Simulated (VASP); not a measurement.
# Lattice of MgMnGe across functionals and dispersion corrections, part 3 of 4

Aim: relax MgMnGe at several levels and hold each cell against experiment. The start is a cell from a database of measured crystal structures.

VASP 6.6.1, plane waves and PAW; the level of theory is named at each step.

Still holding for the runs below: The magnetic state follows from one typed start and may not be the lowest. The k-mesh is coarse for a metal.

So far. Step 2 (Relaxation with PBEsol): It ends with a largest force of 0.005 eV/Å and a pressure of 0.02 GPa. The volume lies -8.7 % from that of the database's start, which holds the thermal and zero-point expansion of its experiment. The conventional cell has a = 3.825 and c = 6.443 Å. The largest moment is 1.97 μB. Step 3 (Relaxation with LDA): It ends at 15.16 Å³/atom, -11.9 % from the start, with -0.01 GPa left. The conventional cell has a = 3.788 and c = 6.342 Å. The largest moment is 1.72 μB.

## (4) Relaxation with PBE

This step: PBE, spin-polarised from a ferromagnetic start; plane waves and PAW (Mg, Mn_pv, Ge_d) (VASP 6.6.1).

PBE, the usual starting point, adds the gradient of the density.

The input, INCAR:

```
SYSTEM = MgMnGe
PREC = Accurate
ENCUT = 520
EDIFF = 1E-06
NELM = 100
ISMEAR = -1
SIGMA = 0.05
LREAL = .FALSE.
ALGO = Normal
GGA = PE
NBANDS = 43
ISPIN = 2
MAGMOM = 0 0 4 4 0 0
LASPH = .TRUE.
LMAXMIX = 4
LORBIT = 11
LWAVE = .FALSE.
LCHARG = .FALSE.
KPAR = 2
IBRION = 2
NSW = 60
ISIF = 3
EDIFFG = -0.01
```

The input, POSCAR:

```
MgMnGe
1.0
    3.9700000000      0.0000000000      0.0000000000
    0.0000000000      3.9700000000      0.0000000000
    0.0000000000      0.0000000000      6.5520000000
Mg Mn Ge
2 2 2
Direct
    0.5000000000      0.0000000000      0.1623000000
    0.0000000000      0.5000000000      0.8377000000
    0.0000000000      0.0000000000      0.5000000000
    0.5000000000      0.5000000000      0.5000000000
    0.5000000000      0.0000000000      0.7483000000
    0.0000000000      0.5000000000      0.2517000000
```

The input, KPOINTS:

```
Automatic mesh
0
Gamma
6 6 4
0 0 0
```

PAW data sets: Mg, Mn_pv and Ge_d (PBE family, release 64).

Command:

```bash
$ mpirun -np 2 vasp_std
```

The log of the run:

```text
[banner, memory and clock lines left out]
running    2 mpi-ranks, on    1 nodes
[...]
LDA part: xc-table for (Slater+PW92), standard interpolation
 POSCAR, INCAR and KPOINTS ok, starting setup
[...]
entering main loop
       N       E                     dE             d eps       ncg     rms          rms(c)
DAV:   1     0.612062120399E+03    0.61206E+03   -0.29387E+04  6694   0.286E+03
DAV:   2     0.595877373011E+02   -0.55247E+03   -0.52290E+03  5168   0.730E+02
DAV:   3    -0.288723659760E+02   -0.88460E+02   -0.85968E+02  5430   0.189E+02
DAV:   4    -0.334320350435E+02   -0.45597E+01   -0.45378E+01  6059   0.457E+01
[...]
DAV:  13    -0.311109503531E+02   -0.72075E-04   -0.33982E-04  5799   0.953E-02    0.458E-02
DAV:  14    -0.311109418211E+02    0.85320E-05   -0.24668E-05  6096   0.315E-02    0.190E-02
DAV:  15    -0.311109417761E+02    0.44987E-07   -0.64308E-06  4634   0.131E-02
   1 F= -.31110942E+02 E0= -.31092571E+02  d E =-.311109E+02  mag=     4.9335
[... from here on, the cycles between the ionic steps are left out ...]
   2 F= -.31236097E+02 E0= -.31219946E+02  d E =-.125156E+00  mag=     4.0106
   3 F= -.31239044E+02 E0= -.31224364E+02  d E =-.128102E+00  mag=     3.8958
   4 F= -.31239187E+02 E0= -.31224307E+02  d E =-.128245E+00  mag=     3.9097
   5 F= -.31251159E+02 E0= -.31236255E+02  d E =-.119724E-01  mag=     3.9107
   6 F= -.31253432E+02 E0= -.31238524E+02  d E =-.142452E-01  mag=     3.9125
   7 F= -.31253438E+02 E0= -.31238529E+02  d E =-.142512E-01  mag=     3.9125
   8 F= -.31253830E+02 E0= -.31238531E+02  d E =-.392046E-03  mag=     3.9439
   9 F= -.31253835E+02 E0= -.31238594E+02  d E =-.396952E-03  mag=     3.9389
  10 F= -.31253836E+02 E0= -.31238581E+02  d E =-.398123E-03  mag=     3.9401
  11 F= -.31253835E+02 E0= -.31238587E+02  d E =-.397510E-03  mag=     3.9395
  12 F= -.31253951E+02 E0= -.31238738E+02  d E =-.115220E-03  mag=     3.9334
  13 F= -.31253975E+02 E0= -.31238796E+02  d E =-.139301E-03  mag=     3.9271
  14 F= -.31253978E+02 E0= -.31238792E+02  d E =-.142319E-03  mag=     3.9283
  15 F= -.31254007E+02 E0= -.31238838E+02  d E =-.292712E-04  mag=     3.9278
 trial-energy change:   -0.000029  1 .order   -0.000031   -0.000041   -0.000020
 step:   2.6138(harm=  2.6138)  dis= 0.00226  next Energy=   -31.254018 (dE=-0.403E-04)
 reached required accuracy - stopping structural energy minimisation
```

The job ended after 8.5 min (2 MPI ranks of Intel Xeon 6975P-C (Granite Rapids), shared host; peak memory 0.74 GiB).

From OUTCAR (step 4):

```text
  Total        0.0319084      0.0319084      0.0513532      0.0000000      0.0000000     -0.0000000
  in kB        0.5218685      0.5218685      0.8398907      0.0000000      0.0000000     -0.0000000
  external PRESSURE =       0.6278759 kB  Pullay stress =       0.0000000 kB

 POSITION                                       TOTAL-FORCE (eV/Angst)
 -----------------------------------------------------------------------------------
      1.93948     -0.00000      1.10064        -0.000000     -0.000000      0.006033
     -0.00000      1.93948      5.41004         0.000000      0.000000     -0.006033
     -0.00000     -0.00000      3.25534         0.000000     -0.000000      0.000000
      1.93948      1.93948      3.25534        -0.000000      0.000000      0.000000
      1.93948     -0.00000      4.80750        -0.000000     -0.000000      0.006678
      3.87895      1.93948      1.70318         0.000000      0.000000     -0.006678
 -----------------------------------------------------------------------------------
    total drift:                                0.000000      0.000000     -0.000000

  FREE ENERGIE OF THE ION-ELECTRON SYSTEM (eV)
  ---------------------------------------------------
  free  energy   TOTEN  =       -31.2540069516 eV

  energy  without entropy=      -31.2236699646  energy(sigma->0) =      -31.23883846

 magnetization (x)
# of ion       s       p       d       tot
------------------------------------------
    1       -0.006  -0.010  -0.001  -0.017
    2       -0.006  -0.010  -0.001  -0.017
    3        0.014   0.014   2.096   2.124
    4        0.014   0.014   2.096   2.124
    5       -0.008  -0.110   0.009  -0.110
    6       -0.008  -0.110   0.009  -0.110
--------------------------------------------------
tot         -0.001  -0.210   4.207   3.995

[... 2 parts as in an earlier step ...]

[... 2 further parts left out ...]
[key lines of the parts left out:]
E-fermi :   6.0904
```

Step by step:

```
step  energy less that of the first step (eV)  largest force (eV/Å)  pressure (GPa)  volume (Å³)
   1                                   0.0000                0.7041           -3.59       103.27
   2                                  -0.1252                0.3249           -0.20        97.60
   3                                  -0.1281                0.2092            0.91        96.51
   4                                  -0.1282                0.2260            0.83        96.66
   5                                  -0.1402                0.0842            0.44        97.30
   6                                  -0.1425                0.0166            0.19        97.77
   7                                  -0.1425                0.0201            0.22        97.74
   8                                  -0.1429                0.0252           -0.14        98.11
   9                                  -0.1429                0.0245           -0.05        98.05
  10                                  -0.1429                0.0247           -0.12        98.07
  11                                  -0.1429                0.0245           -0.05        98.06
  12                                  -0.1430                0.0176           -0.02        98.01
  13                                  -0.1430                0.0120            0.04        97.96
  14                                  -0.1430                0.0117            0.00        97.97
  15                                  -0.1431                0.0067            0.06        97.96
```

```
conventional cell, symmetrised  before  after  change
                         a (Å)   3.970  3.879  -2.3 %
                         b (Å)   3.970  3.879  -2.3 %
                         c (Å)   6.552  6.511  -0.6 %
              volume (Å³/atom)   17.21  16.33  -5.1 %
```

The atoms that moved most (Å, as changes of fractional coordinates times the final cell):

```
atom     dx     dy      dz  length
 Ge6  0.000  0.000   0.064   0.064
 Ge5  0.000  0.000  -0.064   0.064
 Mg2  0.000  0.000  -0.044   0.044
 Mg1  0.000  0.000   0.044   0.044
```

Final coordinates:

```
Mg Mn Ge
1.0
     3.87895    0.00000    0.00000
     0.00000    3.87895    0.00000
     0.00000    0.00000    6.51068
Mg Mn Ge
2 2 2
Direct
  0.50000 0.00000 0.16905
  0.00000 0.50000 0.83095
  0.00000 0.00000 0.50000
  0.50000 0.50000 0.50000
  0.50000 0.00000 0.73840
  0.00000 0.50000 0.26160
```

Spin moment in the PAW sphere by atom:

```
atom  spin moment in the PAW sphere (μB)
 Mg1                               -0.02
 Mg2                               -0.02
 Mn3                                2.12
 Mn4                                2.12
 Ge5                               -0.11
 Ge6                               -0.11
```

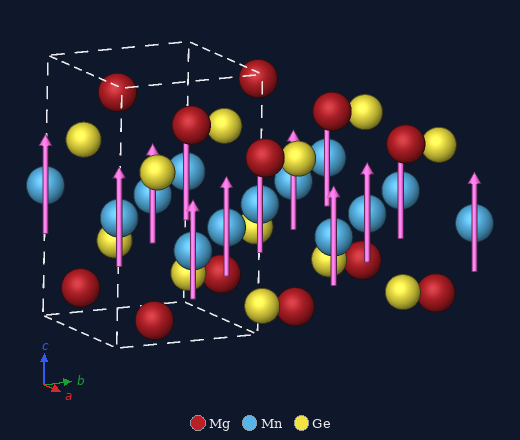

Spin moment in the PAW sphere as arrows, the longest 2.12 μB. Up and down stand for the sign. Arrows give size and sign along the axis of quantisation, drawn up and down the page. 2×2×1 cells are drawn. Some periodic images of atoms are drawn too.

It ends at 16.33 Å³/atom, -5.1 % from the start, with 0.06 GPa left. The conventional cell has a = 3.879 and c = 6.511 Å. Against its usual tendency, PBE gives a cell smaller than the listed one. The largest moment is 2.12 μB.

## (5) Relaxation with r2SCAN

This step: r2SCAN, spin-polarised from a ferromagnetic start; plane waves and PAW (Mg, Mn_pv, Ge_d) (VASP 6.6.1).

r2SCAN adds the kinetic-energy density, costs more than a GGA and is run with LASPH.

Changes to INCAR since step 4:

```diff
@@ -9,3 +9,4 @@
 ALGO = Normal
-GGA = PE
+METAGGA = R2SCAN
+LASPH = .TRUE.
 NBANDS = 43
@@ -13,3 +14,2 @@
 MAGMOM = 0 0 4 4 0 0
-LASPH = .TRUE.
 LMAXMIX = 4
```

POSCAR is that of step 4.

KPOINTS is that of step 4.

Command:

```bash
$ mpirun -np 2 vasp_std
```

The log of the run:

```text
[banner, memory and clock lines left out]
running    2 mpi-ranks, on    1 nodes
[...]
[... a notice as in an earlier step ...]

 LDA part: xc-table for (None), standard interpolation
 POSCAR, INCAR and KPOINTS ok, starting setup
[...]
entering main loop
       N       E                     dE             d eps       ncg     rms          rms(c)
DAV:   1     0.595082707248E+03    0.59508E+03   -0.30426E+04  6655   0.297E+03
DAV:   2     0.199495015507E+02   -0.57513E+03   -0.54436E+03  5168   0.758E+02
DAV:   3    -0.716362303793E+02   -0.91586E+02   -0.89207E+02  5428   0.196E+02
DAV:   4    -0.764274674479E+02   -0.47912E+01   -0.47685E+01  6016   0.477E+01
[...]
DAV:  14    -0.672335431786E+02    0.82338E-05   -0.98688E-05  5327   0.549E-02    0.173E-02
DAV:  15    -0.672335500927E+02   -0.69140E-05   -0.12112E-05  4755   0.197E-02    0.793E-03
DAV:  16    -0.672335505914E+02   -0.49878E-06   -0.26972E-06  4623   0.969E-03
   1 F= -.67233551E+02 E0= -.67224004E+02  d E =-.672336E+02  mag=     6.7573
[... from here on, the cycles between the ionic steps are left out ...]
   2 F= -.67243381E+02 E0= -.67233962E+02  d E =-.983056E-02  mag=     6.8017
   3 F= -.67246974E+02 E0= -.67237473E+02  d E =-.134233E-01  mag=     6.8589
   4 F= -.67247116E+02 E0= -.67237641E+02  d E =-.135659E-01  mag=     6.8502
   5 F= -.67248072E+02 E0= -.67238579E+02  d E =-.955193E-03  mag=     6.8184
   6 F= -.67248076E+02 E0= -.67238585E+02  d E =-.959204E-03  mag=     6.8202
   7 F= -.67248216E+02 E0= -.67238736E+02  d E =-.140384E-03  mag=     6.8188
   8 F= -.67248257E+02 E0= -.67238787E+02  d E =-.181466E-03  mag=     6.8175
   9 F= -.67248298E+02 E0= -.67238825E+02  d E =-.409223E-04  mag=     6.8192
  10 F= -.67248288E+02 E0= -.67238803E+02  d E =-.306018E-04  mag=     6.8230
  11 F= -.67248309E+02 E0= -.67238830E+02  d E =-.521059E-04  mag=     6.8210
[...]
reached required accuracy - stopping structural energy minimisation
```

The job ended after 25 min (2 MPI ranks; peak memory 0.77 GiB; 46 min of CPU time).

Parts of OUTCAR (step 5):

```text
  Total       -0.0129764     -0.0129764     -0.0098983      0.0000000      0.0000000      0.0000000
  in kB       -0.1989017     -0.1989017     -0.1517209      0.0000000      0.0000000      0.0000000
  external PRESSURE =      -0.1831748 kB  Pullay stress =       0.0000000 kB

 POSITION                                       TOTAL-FORCE (eV/Angst)
 -----------------------------------------------------------------------------------
      2.00653     -0.00000      1.07313         0.000000      0.000000     -0.000438
      0.00000      2.00653      5.41729         0.000000     -0.000000      0.000438
      0.00000     -0.00000      3.24521         0.000000      0.000000      0.000000
      2.00653      2.00653      3.24521         0.000000     -0.000000      0.000000
      2.00653      4.01307      4.83552        -0.000000      0.000000     -0.001666
      0.00000      2.00653      1.65490         0.000000     -0.000000      0.001666
 -----------------------------------------------------------------------------------
    total drift:                                0.000000      0.000000      0.000000

  FREE ENERGIE OF THE ION-ELECTRON SYSTEM (eV)
  ---------------------------------------------------
  free  energy   TOTEN  =       -67.2483092714 eV

  energy  without entropy=      -67.2293512349  energy(sigma->0) =      -67.23883025

 magnetization (x)
# of ion       s       p       d       tot
------------------------------------------
    1       -0.008  -0.007  -0.001  -0.016
    2       -0.008  -0.007  -0.001  -0.016
    3        0.031   0.029   3.463   3.522
    4        0.031   0.029   3.463   3.522
    5       -0.007  -0.150   0.011  -0.146
    6       -0.007  -0.150   0.011  -0.146
--------------------------------------------------
tot          0.031  -0.256   6.945   6.721

[... 2 parts as in an earlier step ...]

[... 2 further parts left out ...]
[key lines of the parts left out:]
E-fermi :   5.6745
```

SCAN-type functionals tend to overstate the moments of itinerant magnets.

Step by step:

```
step  energy less that of the first step (eV)  largest force (eV/Å)  pressure (GPa)  volume (Å³)
   1                                   0.0000                0.1847            0.50       103.27
   2                                  -0.0098                0.1184            0.10       104.06
   3                                  -0.0134                0.0535           -0.40       105.13
   4                                  -0.0136                0.0569           -0.34       104.97
   5                                  -0.0145                0.0311            0.06       104.42
   6                                  -0.0145                0.0325            0.04       104.45
   7                                  -0.0147                0.0181            0.02       104.49
   8                                  -0.0147                0.0141            0.00       104.52
   9                                  -0.0147                0.0080           -0.04       104.52
  10                                  -0.0147                0.0119           -0.02       104.53
  11                                  -0.0148                0.0017           -0.02       104.53
```

```
conventional cell, symmetrised  before  after  change
                         a (Å)   3.970  4.013  +1.1 %
                         b (Å)   3.970  4.013  +1.1 %
                         c (Å)   6.552  6.490  -0.9 %
              volume (Å³/atom)   17.21  17.42  +1.2 %
```

The atoms that moved most (Å, as changes of fractional coordinates times the final cell):

```
atom     dx     dy      dz  length
 Ge6  0.000  0.000   0.021   0.021
 Ge5  0.000  0.000  -0.021   0.021
 Mg2  0.000  0.000  -0.020   0.020
 Mg1  0.000  0.000   0.020   0.020
```

Final coordinates:

```xyz
6
Lattice="4.0131 0.0000 0.0000 0.0000 4.0131 0.0000 0.0000 0.0000 6.4904" Properties=species:S:1:pos:R:3 pbc="T T T"
Mg    2.0065    0.0000    1.0731
Mg    0.0000    2.0065    5.4173
Mn    0.0000    0.0000    3.2452
Mn    2.0065    2.0065    3.2452
Ge    2.0065    0.0000    4.8355
Ge    0.0000    2.0065    1.6549
```

It ends at 17.42 Å³/atom, +1.2 % from the start, with -0.02 GPa left. The conventional cell has a = 4.013 and c = 6.490 Å. The largest moment is 3.52 μB.

(Continued in part 4 of 4.)

[Lines on the potential files, build, host, timing and source positions are cut from VASP's logs without a mark.]

[Logs are printed without paths, hosts, clocks, repeated set-up lines and the standing remarks that a program may print on its own settings, such as how far it seeks lower states.]

[Hosts, paths, dates, database ids (printed as entryN), source tags and the programs' standing remarks are cut or masked in the printed files.]

[A measured line is paired with the nearest computed mode of its activity, which favours agreement.]

[In band tables of VASP the shares of atoms and orbitals are scaled to a sum of 1 inside the atoms' spheres.]
